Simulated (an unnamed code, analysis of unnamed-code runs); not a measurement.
# Migration in MgH2 (Pbcn): V_H hop (2.6 Å), charge +1, part 3 of 3

Wanted: path and barrier of a jump of H in MgH2 (Pbcn) at charge +1. The case: V_H hop (2.6 Å), in a cell of 96 host atoms with 1 H taken out.

unnamed code; plane-wave PAW DFT, PBEsol; nudged elastic band between two relaxed defect structures at fixed charge in a uniform background.

So far: The starting structure; Relaxation of the start point, charge +1; Relaxation of the end point, charge +1.

## 4. Nudged elastic band, charge +1

3 movable images are laid between the ends on a pair-potential path, which keeps atoms from colliding in the first guess. Each image feels the true force across the path and a spring force along it. The highest image is set to climb to the top of the path.

This step: plane-wave PAW DFT, PBEsol; nudged elastic band between two relaxed defect structures at fixed charge in a uniform background.

Contents of qp1_c96k1s.neb/input.yaml:

```yaml
crystal:
  lattice:
    - [8.95206302, 0.0, 0.0]
    - [0.0, 10.78733776, 0.0]
    - [0.0, 0.0, 9.78929049]
  atoms:
    - { symbol: Mg, position: [0.24922953, 0.41589525, 0.37402621] }
    - { symbol: Mg, position: [0.0055242, 0.33237457, 0.11907253] }
    - { symbol: Mg, position: [0.2508283, 0.08538972, 0.12635674] }
    - { symbol: Mg, position: [0.00146637, 0.16371541, 0.37491282] }
    - { symbol: H, position: [0.36649959, 0.44929051, 0.2117323] }
    - { symbol: H, position: [0.11341321, 0.30425534, 0.28902692] }
    - { symbol: H, position: [0.38443316, 0.30441584, 0.46207247] }
    - { symbol: H, position: [0.13583615, 0.44945382, 0.03948925] }
    - { symbol: H, position: [0.3663421, 0.05390978, 0.46236091] }
    - { symbol: H, position: [0.115737, 0.19570529, 0.03732882] }
    - { symbol: H, position: [0.38555796, 0.19946067, 0.21205377] }
    - { symbol: H, position: [0.13640088, 0.05302427, 0.28962857] }
    - { symbol: Mg, position: [0.2482332, 0.41557218, 0.87682098] }
    - { symbol: Mg, position: [-4.205e-05, 0.33484322, 0.62514751] }
    - { symbol: Mg, position: [0.24486555, 0.07905957, 0.62492376] }
    - { symbol: Mg, position: [-0.0012795, 0.16369754, 0.87313867] }
    - { symbol: H, position: [0.36361917, 0.44528189, 0.71049993] }
    - { symbol: H, position: [0.11439086, 0.30312019, 0.78919346] }
    - { symbol: H, position: [0.38507334, 0.30232067, 0.96058542] }
    - { symbol: H, position: [0.13340466, 0.44818134, 0.53832937] }
    - { symbol: H, position: [0.36507637, 0.05074854, 0.96393014] }
    - { symbol: H, position: [0.11523918, 0.19716178, 0.53964762] }
    - { symbol: H, position: [0.37707576, 0.1850328, 0.72107046] }
    - { symbol: H, position: [0.13224103, 0.04984563, 0.78953371] }
    - { symbol: Mg, position: [0.2528931, 0.91430498, 0.37351999] }
    - { symbol: Mg, position: [0.000468, 0.8372451, 0.12738806] }
    - { symbol: Mg, position: [0.25172011, 0.58605629, 0.12582716] }
    - { symbol: Mg, position: [-0.00064331, 0.66569463, 0.37553658] }
    - { symbol: H, position: [0.36807345, 0.94844002, 0.21162851] }
    - { symbol: H, position: [0.11266559, 0.80444306, 0.29253024] }
    - { symbol: H, position: [0.38530926, 0.80023947, 0.46010663] }
    - { symbol: H, position: [0.13609697, 0.94745138, 0.04153401] }
    - { symbol: H, position: [0.37198244, 0.54903459, 0.46262085] }
    - { symbol: H, position: [0.11678019, 0.69866083, 0.04373682] }
    - { symbol: H, position: [0.38643117, 0.69833578, 0.20952387] }
    - { symbol: H, position: [0.13618783, 0.55489968, 0.29124443] }
    - { symbol: Mg, position: [0.2506892, 0.91475214, 0.8774659] }
    - { symbol: Mg, position: [0.00382261, 0.83791236, 0.62683287] }
    - { symbol: Mg, position: [0.25042616, 0.58592435, 0.62404247] }
    - { symbol: Mg, position: [0.00781852, 0.66691525, 0.87963643] }
    - { symbol: H, position: [0.36325868, 0.94483742, 0.71102325] }
    - { symbol: H, position: [0.11951749, 0.8023216, 0.78979339] }
    - { symbol: H, position: [0.38703434, 0.80264957, 0.9597231] }
    - { symbol: H, position: [0.13399956, 0.9465776, 0.53542961] }
    - { symbol: H, position: [0.36572301, 0.55257687, 0.96011242] }
    - { symbol: H, position: [0.11229868, 0.69627387, 0.54062574] }
    - { symbol: H, position: [0.38622101, 0.69588005, 0.70942472] }
    - { symbol: H, position: [0.13488984, 0.55220817, 0.78825447] }
    - { symbol: Mg, position: [0.77116329, 0.41014316, 0.35104234] }
    - { symbol: Mg, position: [0.49965352, 0.33763848, 0.1243063] }
    - { symbol: Mg, position: [0.7517298, 0.08526852, 0.12609261] }
    - { symbol: Mg, position: [0.50061552, 0.16613698, 0.37497915] }
    - { symbol: H, position: [0.87621289, 0.45311135, 0.19611613] }
    - { symbol: H, position: [0.61324671, 0.30854959, 0.29312853] }
    - { symbol: H, position: [0.88241101, 0.30214272, 0.46072119] }
    - { symbol: H, position: [0.63615236, 0.44820872, 0.03676119] }
    - { symbol: H, position: [0.86461594, 0.05354453, 0.46189233] }
    - { symbol: H, position: [0.61699872, 0.19900639, 0.04301613] }
    - { symbol: H, position: [0.88193837, 0.2028554, 0.21295882] }
    - { symbol: H, position: [0.63743103, 0.05597256, 0.29172613] }
    - { symbol: Mg, position: [0.74796696, 0.41450709, 0.87045705] }
    - { symbol: Mg, position: [0.47441809, 0.31601249, 0.63693523] }
    - { symbol: Mg, position: [0.74904612, 0.08526922, 0.62604974] }
    - { symbol: Mg, position: [0.50241022, 0.15974273, 0.8832595] }
    - { symbol: H, position: [0.85305742, 0.44556075, 0.69881496] }
    - { symbol: H, position: [0.60904047, 0.30115472, 0.78845282] }
    - { symbol: H, position: [0.88524998, 0.30383511, 0.95678462] }
    - { symbol: H, position: [0.86503144, 0.05304514, 0.96144462] }
    - { symbol: H, position: [0.61560967, 0.20643083, 0.54246299] }
    - { symbol: H, position: [0.88308563, 0.19848438, 0.70997892] }
    - { symbol: H, position: [0.63444265, 0.05159688, 0.78979689] }
    - { symbol: Mg, position: [0.74991385, 0.91546196, 0.37663508] }
    - { symbol: Mg, position: [0.50098379, 0.83630818, 0.1238353] }
    - { symbol: Mg, position: [0.75106932, 0.58956903, 0.11792576] }
    - { symbol: Mg, position: [0.5011834, 0.66454439, 0.37107089] }
    - { symbol: H, position: [0.86588096, 0.94910242, 0.21366887] }
    - { symbol: H, position: [0.61637227, 0.80274736, 0.2891905] }
    - { symbol: H, position: [0.87827447, 0.79757989, 0.46743494] }
    - { symbol: H, position: [0.63546908, 0.94874398, 0.03887731] }
    - { symbol: H, position: [0.852952, 0.54868855, 0.46135291] }
    - { symbol: H, position: [0.61484164, 0.69929784, 0.03634953] }
    - { symbol: H, position: [0.88418729, 0.69779219, 0.21199592] }
    - { symbol: H, position: [0.63993401, 0.54926681, 0.28789388] }
    - { symbol: Mg, position: [0.75159632, 0.91390593, 0.87550824] }
    - { symbol: Mg, position: [0.49851826, 0.83472589, 0.62460528] }
    - { symbol: Mg, position: [0.7625568, 0.60432791, 0.63281036] }
    - { symbol: Mg, position: [0.49973146, 0.66464257, 0.87341964] }
    - { symbol: H, position: [0.86558857, 0.94795454, 0.71102807] }
    - { symbol: H, position: [0.62050891, 0.79896401, 0.78517968] }
    - { symbol: H, position: [0.88677434, 0.80292379, 0.96310982] }
    - { symbol: H, position: [0.63363442, 0.94782677, 0.54006528] }
    - { symbol: H, position: [0.86198986, 0.55559262, 0.95142223] }
    - { symbol: H, position: [0.61060104, 0.68931044, 0.54043784] }
    - { symbol: H, position: [0.89439145, 0.70420771, 0.71844902] }
    - { symbol: H, position: [0.63063511, 0.55126939, 0.77863] }
total_charge: 1
basis:
  ecutwfc: 420
  xc_grid: 2
hamiltonian:
  xc: pbesol
kpoints:
  mp_grid: { grid: [1, 1, 1], shift: [0.25, 0.25, 0.25] }
scf:
  occupations: { method: fixed }
  max_iter: 120
output:
  forces: true
neb:
  images: 3
  f_tol: 0.04
  climbing: true
  initial_path: idpp
  max_iterations: 45
  order_check: false
  final_atoms:
    - { symbol: Mg, position: [0.25293838, 0.41586084, 0.37413804] }
    - { symbol: Mg, position: [0.00149236, 0.33771243, 0.12672307] }
[... 11 atom lines left out ...]
    - { symbol: Mg, position: [0.0270758, 0.31610577, 0.61416155] }
[... 34 atom lines left out ...]
    - { symbol: Mg, position: [0.75319818, 0.41446208, 0.38058529] }
[... 5 atom lines left out ...]
    - { symbol: H, position: [0.89203385, 0.30115412, 0.46304913] }
[... 5 atom lines left out ...]
    - { symbol: Mg, position: [0.73021108, 0.41028304, 0.89995062] }
    - { symbol: Mg, position: [0.50120344, 0.33496963, 0.62583644] }
[... 2 atom lines left out ...]
    - { symbol: H, position: [0.64847194, 0.44532901, 0.55232506] }
    - { symbol: H, position: [0.61855253, 0.30268074, 0.79031286] }
[... 2 atom lines left out ...]
    - { symbol: H, position: [0.61869934, 0.1990176, 0.54061332] }
[... 10 atom lines left out ...]
    - { symbol: H, position: [0.87025216, 0.5516127, 0.47150009] }
[... 5 atom lines left out ...]
    - { symbol: Mg, position: [0.73878121, 0.60445427, 0.61780051] }
[... 6 atom lines left out ...]
    - { symbol: H, position: [0.60672897, 0.70431962, 0.53246498] }
[... 1 atom line left out ...]
    - { symbol: H, position: [0.64835382, 0.5491422, 0.78942781] }
```

Command:

```sh
$ dft run input.yaml --threads 4 --pin off --max-ram 14131MiB --backend cpu --events-out ev --progress --plain --runs-dir out
```

Numbers of over 12 decimals in the logs are rounded to 6 here.

Output:

```text
[...]
Warning: neb: disabling space-group detection — the band's intermediate images generally break the endpoint symmetry, so the full k-mesh is solved, and no spatial operation symmetrises the density, except that a semilocal band can use its path's symmetry [...]
[...]
parallel-image band execution: 3 concurrent image workers
NEB image 0
Crystal: 95 atoms, lattice volume = 945.341 Å³
Basis set: ecut = 420 eV, 18469 PW (Γ), exchange–correlation on 120×150×144 points (8 copies of the dense FFT grid, shifted against one another)
Bands: 286, of which v1, the nominal top of the filled ones, is band 191 counted from 1 (190 counted from 0)
Symmetry: 1 space group operations
k-points: 1
[...]
SCF iter   1: F=—  HF=-62192.875811 eV  |F-HF|=—  |Δ(HF+E_count)|=         —  Δρ=8.87e-3  dr2=6.16e-1  ethr=1.77e-3  ⟨swp⟩=6.0  Hψ=792  notcnv=0  defer=93
[...]
SCF iter   7: F=-62192.625117 eV  HF=-62192.625117 eV  |F-HF|=1.53e-10  |Δ(HF+E_count)|=   5.44e-7  Δρ=1.00e-6  dr2=1.76e-8  ethr=2.62e-11  ⟨swp⟩=4.0  Hψ=735  notcnv=0
SCF 1 converged in 7 iterations: F = -62192.625117 eV  dr2 = 1.76e-8
[...]
NSCF: frozen V_eff on 1 k-points
NEB image 4
[...]
SCF 2 converged in 7 iterations: F = -62192.625674 eV  dr2 = 1.84e-8
[...]
NEB end point (image 0): max|allowed force component| = 6.030e-3 eV/Å (the criterion of neb.relax_end_points is 1.000e-2)
NEB end point (image 4): max|allowed force component| = 7.766e-3 eV/Å (the criterion of neb.relax_end_points is 1.000e-2)
NEB image 1
[...]
SCF 3 converged in 7 iterations: F = -62192.364194 eV  dr2 = 1.47e-8
NEB image 2
[...]
SCF 4 converged in 7 iterations: F = -62192.091811 eV  dr2 = 9.42e-9
NEB image 3
[...]
SCF 5 converged in 7 iterations: F = -62192.361406 eV  dr2 = 1.51e-8
NEB iter   1: max|band force component| = 6.119e-1 eV/Å  barrier→ = 0.5333 eV  barrier← = 0.5339 eV  Δτ_max = 0.1956 Å  (35 SCF iters)
[... from here on, the SCF cycles and remarks between the steps are left out, and one step in 2 is shown ...]
NEB iter   2: max|band force component| = 6.162e-1 eV/Å  barrier→ = 0.5236 eV  barrier← = 0.5242 eV  Δτ_max = 0.0955 Å  (19 SCF iters)
NEB iter   4: max|band force component| = 3.150e-2 eV/Å  barrier→ = 0.3487 eV  barrier← = 0.3493 eV  CI = image 2  Δτ_max = 0.0392 Å  (15 SCF iters)
NEB iter   6: max|band force component| = 2.908e-2 eV/Å  barrier→ = 0.3473 eV  barrier← = 0.3478 eV  CI = image 2  Δτ_max = 0.0000 Å  (15 SCF iters)
SCF converged after 5 iterations
Free energy (F): -62192.277840 eV
[...]
Internal energy: -62192.277840 eV  (E = F + TS)
E sigma→0 (E₀):  -62192.277840 eV
Fermi energy:    2.146160 eV
[...]
--- Forces (eV/Å), atoms counted from 1 ---
  atom   1  Mg    -0.00991485    -0.00442090    -0.00344007
  atom   2  Mg    -0.00215442     0.00570994     0.00936380
  [... 11 atoms left out ...]
  atom  14  Mg    -0.00187542     0.00504129    -0.00437023
  [... 34 atoms left out ...]
  atom  49  Mg    -0.00355392    -0.00584431    -0.00370576
  [... 5 atoms left out ...]
  atom  55  H      0.01103842    -0.02381500    -0.00772557
  [... 5 atoms left out ...]
  atom  61  Mg     0.01385378    -0.00639769     0.01317424
  atom  62  Mg    -0.00461146    -0.00669383    -0.01068116
  [... 2 atoms left out ...]
  atom  65  H     -0.02171712    -0.01494064     0.02938571
  atom  66  H      0.00055882    -0.00721929    -0.00606381
  [... 13 atoms left out ...]
  atom  80  H      0.01177916     0.02659068    -0.00220987
  [... 5 atoms left out ...]
  atom  86  Mg    -0.00023209    -0.00249750    -0.00388834
  [... 8 atoms left out ...]
  atom  95  H      0.00622894    -0.00524451    -0.02216275
  max |Σ_I F_I| component: 1.10e-5 eV/Å
--- Band table (eV) ---
[...]
this run last wrote the band of iteration 6 to <dir>; this run last wrote the band within `neb.f_tol` of iteration 4 to <dir>
--- NEB band (5 images, 6 band iterations, 107 SCF iterations) ---
  forward barrier  = 0.347278 eV
  backward barrier = 0.347834 eV
  climbing image's point = of an order that was not read
  energies are F+E_penalty+E_count in eV, relative to image 0
  image     s (Å)  Δ vs image 0  max|band force component| (eV/Å)
      0    0.0000      0.000000                                 —
      1    0.7051      0.140118                          1.554e-2
  *   2    1.4100      0.347278                          2.908e-2
      3    2.1144      0.140424                          2.198e-2
      4    2.8189     -0.000556                                 —
  climbing-image geometry (image 2):
  cell:  # Å, volume = 945.3413 Å³
    - [8.95206302, 0.0, 0.0]
    - [0.0, 10.78733776, 0.0]
    - [0.0, 0.0, 9.78929049]
  atoms:
    - { symbol: Mg, position: [0.251024, 0.413912, 0.375970] }
    - { symbol: Mg, position: [0.001886, 0.335013, 0.120698] }
    - { symbol: Mg, position: [0.250623, 0.087628, 0.125368] }
    - { symbol: Mg, position: [0.001846, 0.160086, 0.369009] }
    - { symbol: H, position: [0.367462, 0.449275, 0.213991] }
    - { symbol: H, position: [0.117706, 0.302026, 0.286270] }
    - { symbol: H, position: [0.393526, 0.308009, 0.466474] }
    - { symbol: H, position: [0.133554, 0.449386, 0.036834] }
    - { symbol: H, position: [0.369073, 0.054181, 0.462582] }
    - { symbol: H, position: [0.114868, 0.198724, 0.034998] }
    - { symbol: H, position: [0.386514, 0.198506, 0.215804] }
    - { symbol: H, position: [0.137698, 0.051525, 0.287292] }
    - { symbol: Mg, position: [0.250082, 0.413686, 0.875000] }
    - { symbol: Mg, position: [0.000231, 0.325800, 0.614452] }
    - { symbol: Mg, position: [0.250644, 0.083478, 0.625464] }
    - { symbol: Mg, position: [-0.003023, 0.166969, 0.872491] }
    - { symbol: H, position: [0.371222, 0.447285, 0.710895] }
    - { symbol: H, position: [0.108067, 0.307647, 0.784662] }
    - { symbol: H, position: [0.382977, 0.301533, 0.965042] }
    - { symbol: H, position: [0.129593, 0.447485, 0.540087] }
    - { symbol: H, position: [0.363708, 0.051158, 0.963668] }
    - { symbol: H, position: [0.118390, 0.194381, 0.534101] }
[...]
- { symbol: Mg, position: [0.253174, 0.915809, 0.374214] }
    - { symbol: Mg, position: [0.001053, 0.836866, 0.126106] }
    - { symbol: Mg, position: [0.250615, 0.583844, 0.125306] }
    - { symbol: Mg, position: [0.003520, 0.667048, 0.374638] }
[...]
- { symbol: Mg, position: [0.247986, 0.915715, 0.876791] }
    - { symbol: Mg, position: [0.004221, 0.836366, 0.625049] }
[...]
- { symbol: Mg, position: [0.495692, 0.665428, 0.371005] }
[...]
- { symbol: Mg, position: [0.750317, 0.914300, 0.875925] }
    - { symbol: Mg, position: [0.496838, 0.836284, 0.625795] }
    - { symbol: Mg, position: [0.750773, 0.602562, 0.625300] }
    - { symbol: Mg, position: [0.497656, 0.667252, 0.876293] }
[...]
- { symbol: H, position: [0.634704, 0.945902, 0.539507] }
    - { symbol: H, position: [0.861559, 0.550517, 0.953525] }
    - { symbol: H, position: [0.604524, 0.691493, 0.539615] }
    - { symbol: H, position: [0.897085, 0.691197, 0.711097] }
    - { symbol: H, position: [0.637351, 0.557760, 0.792216] }
```

It took 3 min on 4 threads of Arm Neoverse V2, shared host; peak memory 3.9 GiB.

The path, image by image:

```csv
image,path (Å),energy (eV),"H65: x, y, z (Å)"
0,0.000,0.0000,"7.637, 4.806, 6.841"
1,0.705,0.1401,"7.183, 4.594, 6.511"
2,1.410,0.3473,"6.729, 4.524, 6.113"
3,2.114,0.1404,"6.260, 4.594, 5.735"
4,2.819,-0.0006,"5.805, 4.804, 5.407"
```

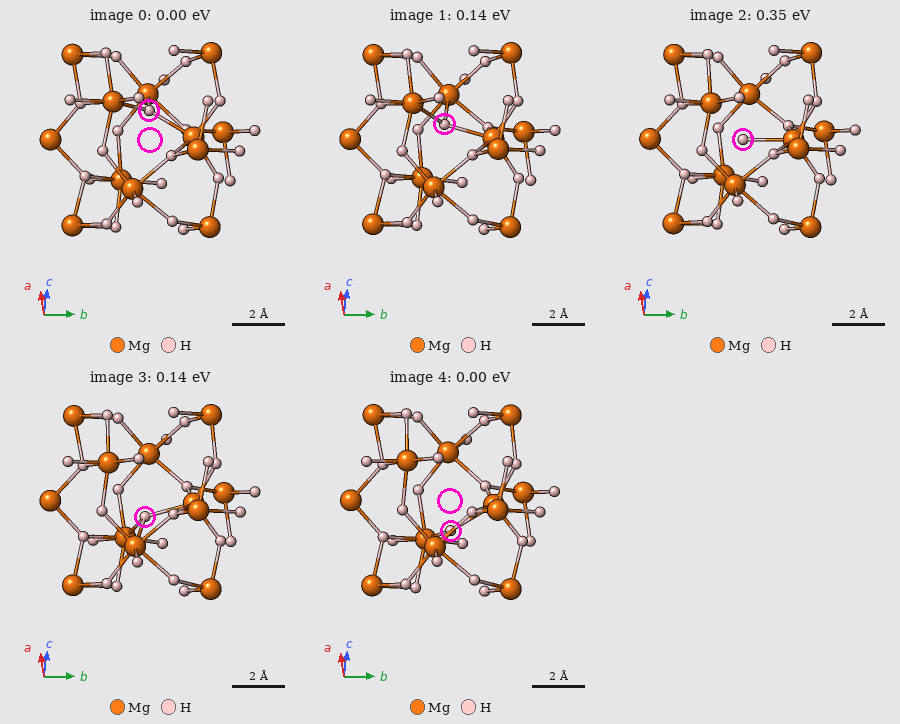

Images along the path; H65 is ringed. A ring with no atom in it marks the middle of the ideal hop.

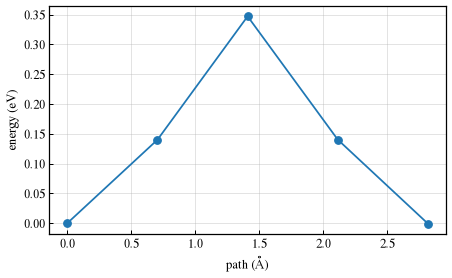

Energy along the path.

Read from the output:

```
free energy      : -62192.2778 eV
barrier forward  : 0.3473 eV
barrier backward : 0.3478 eV
end less start   : -5.56e-4 eV
hop length       : 2.326 Å
```

Track of the atom that was set to move:

```csv
image,x (Å),y (Å),z (Å),nearest neighbour,distance (Å)
0,7.637,4.806,6.841,Mg,1.917
1,7.183,4.594,6.511,Mg,1.983
2,6.729,4.524,6.113,Mg,1.976
3,6.26,4.594,5.735,Mg,1.982
4,5.805,4.804,5.407,Mg,1.917
```

The band met its tolerance of 0.04 eV/Å after 6 iterations, with image 2 on top (the start counts as 0). H65, which moves farthest between the ends, has 3 Mg at 1.92 to 2.00 Å nearest at the start and 1 Mg at 1.98 Å at the top.

## 5. What came out

```
barrier forward                         : 0.35 eV
barrier backward                        : 0.35 eV
end less start                          : 0.00 eV
hop length                              : 2.33 Å
band iterations, as the log counts them : 6
```

**Reading.** The top of the band lies 0.35 eV above the start and 0.35 eV above the end, which are alike in energy and neighbours. For hydrogen, zero-point energy and tunnelling change the rate much, so no rate follows from this barrier alone. The order of the top as a saddle was not checked for all atoms, so a bent path could be lower. No image-charge correction is applied; it largely cancels along a path if the charge stays localised alike. Limits: one k-point off the zone centre stands for the whole zone; periodic copies of the defect are only 9.0 Å apart.

[Logs are printed without paths, hosts, clocks, repeated set-up lines and the standing remarks that a program may print on its own settings, such as how far it seeks lower states.]

[Hosts, paths, dates, database ids (printed as entryN), source tags and the programs' standing remarks are cut or masked in the printed files.]
